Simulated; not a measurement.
# CaBW: from a guess to a relaxed structure

Aim: relax a trial structure of CaBW and see where it ends.

Method: DFT PBE, scalar-relativistic, plane waves, PAW.

1 further run of the same task is left out (it didn't finish).

## (1) Starting point

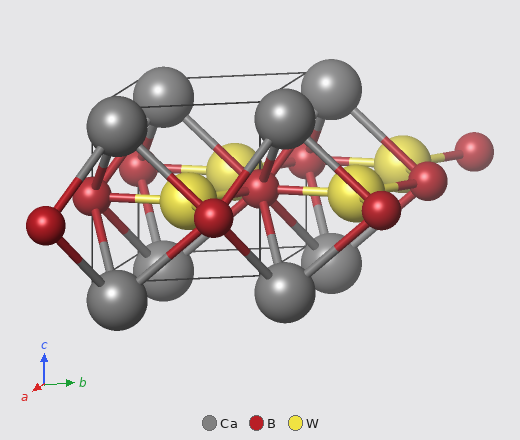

Start, viewed slightly off an axis; calcium grey, boron red, tungsten yellow. 2×2×1 cells are drawn. Atoms on the faces are drawn again on the opposite ones.

Structure file:

```cif
data_structure
_symmetry_space_group_name_H-M 'P-6m2'
_symmetry_Int_Tables_number 187
_cell_length_a 3.8439
_cell_length_b 3.8439
_cell_length_c 3.9130
_cell_angle_alpha 90.000
_cell_angle_beta 90.000
_cell_angle_gamma 120.000
_cell_volume 50.07
loop_
_atom_site_label
_atom_site_type_symbol
_atom_site_symmetry_multiplicity
_atom_site_Wyckoff_symbol
_atom_site_fract_x
_atom_site_fract_y
_atom_site_fract_z
_atom_site_occupancy
Ca1 Ca 1 e 0.66667 0.33333 0.00000 1
B1 B 1 b 0.00000 0.00000 0.50000 1
W1 W 1 d 0.33333 0.66667 0.50000 1
```

A structure generator made this guess: species swapped into a database cell of CeSiNi (P-6m2, No. 187), with Ca on the Ce sites, W on the Si sites and B on the Ni sites. Lengths come from tabulated atomic sizes and are only a guess.

## (2) Probe: one point on a coarse mesh

input.yaml reads:

```yaml
crystal:
  lattice:
    - [3.84394686, 0.0, 0.0]
    - [-1.92197343, 3.32895563, 0.0]
    - [0.0, 0.0, 3.9130076]
  atoms:
    - { symbol: Ca, position: [0.66666667, 0.33333333, 0.0] }
    - { symbol: B, position: [0.0, 0.0, 0.5] }
    - { symbol: W, position: [0.33333333, 0.66666667, 0.5] }
basis:
  ecutwfc: 420
kpoints:
  mp_grid: { grid: [6, 6, 4] }
hamiltonian:
  xc: pbe
scf:
  occupations: { method: gaussian, width: 0.1 }
  lower_state_search: "off"
output:
  forces: true
  stress: true
  eigenvalues: true
```

The run is started by

```
dft run input.yaml --threads 1 --pin off --max-ram 2560MiB --backend cpu --events-out ev --progress --plain --runs-dir out
```

The program printed (excerpt; [...] marks lines left out):

```text
Warning: RAYON_NUM_THREADS=1 ignored (pool sized by the plan → 1); use --threads N
[...]
Pseudopotentials: kind: paw
Pseudopotential: Ca, paw, valence charge 10, recommended cutoff 420 eV (normal), Ca.paw
Pseudopotential: B, paw, valence charge 3, recommended cutoff 420 eV (normal), B.paw
Pseudopotential: W, paw, valence charge 14, recommended cutoff 420 eV (normal), W.paw
Functional definition: PBE
[...]
Crystal: 3 atoms, lattice volume = 50.072 Å³
Basis set: ecut = 420 eV, 985 PW (Γ), exchange–correlation on 54×54×54 points (8 copies of the dense FFT grid, shifted against one another)
Bands: 18, of which v1, the nominal top of the filled ones, is band 14 counted from 1 (13 counted from 0)
Symmetry: 12 space group operations
[...]
Free energy (F): -12355.416338 eV
[...]
E sigma→0 (E₀):  -12355.402831 eV
Entropy (-TS):   -0.027014 eV (-9.005 meV/atom)
Fermi energy:    12.262258 eV
[...]
--- Forces (eV/Å), atoms counted from 1 ---
  atom   1  Ca     0.00000000     0.00000000     0.00000000
  atom   2  B     -0.00000000    -0.00000000     0.00000000
  atom   3  W     -0.00000000     0.00000000     0.00000000
[...]
--- Stress (GPa, compression-positive) ---
        1.087382      -0.000000       0.000000
       -0.000000       1.087382       0.000000
        0.000000       0.000000       9.371426
  P = ⅓ Tr σ = 3.8487 GPa (38.487 kbar)
--- Band table (eV; the first three rows and the last of 21) ---
  k-point 0: bands = ["-61.0804", "-27.2842", "-25.4291", "-25.4291", "-25.2793", "-8.4234", "-8.3112", "-8.3112", "3.7074", "9.2318", "9.2318", "9.7664", "12.7151", "12.7151", "13.2365", "15.3676", "15.8230", "15.8230"]
[...]
```

Run time: 0.97 s. Hardware: 1 thread of Intel Xeon 6975P-C (Granite Rapids), shared host; peak memory 0.41 GiB.

The probe gives pressure 3.8 GPa, largest force 0.00 eV/Å, gap on this mesh none (metal). The relaxation goes to the converged mesh at once.

(Continued in part 2 of 3.)
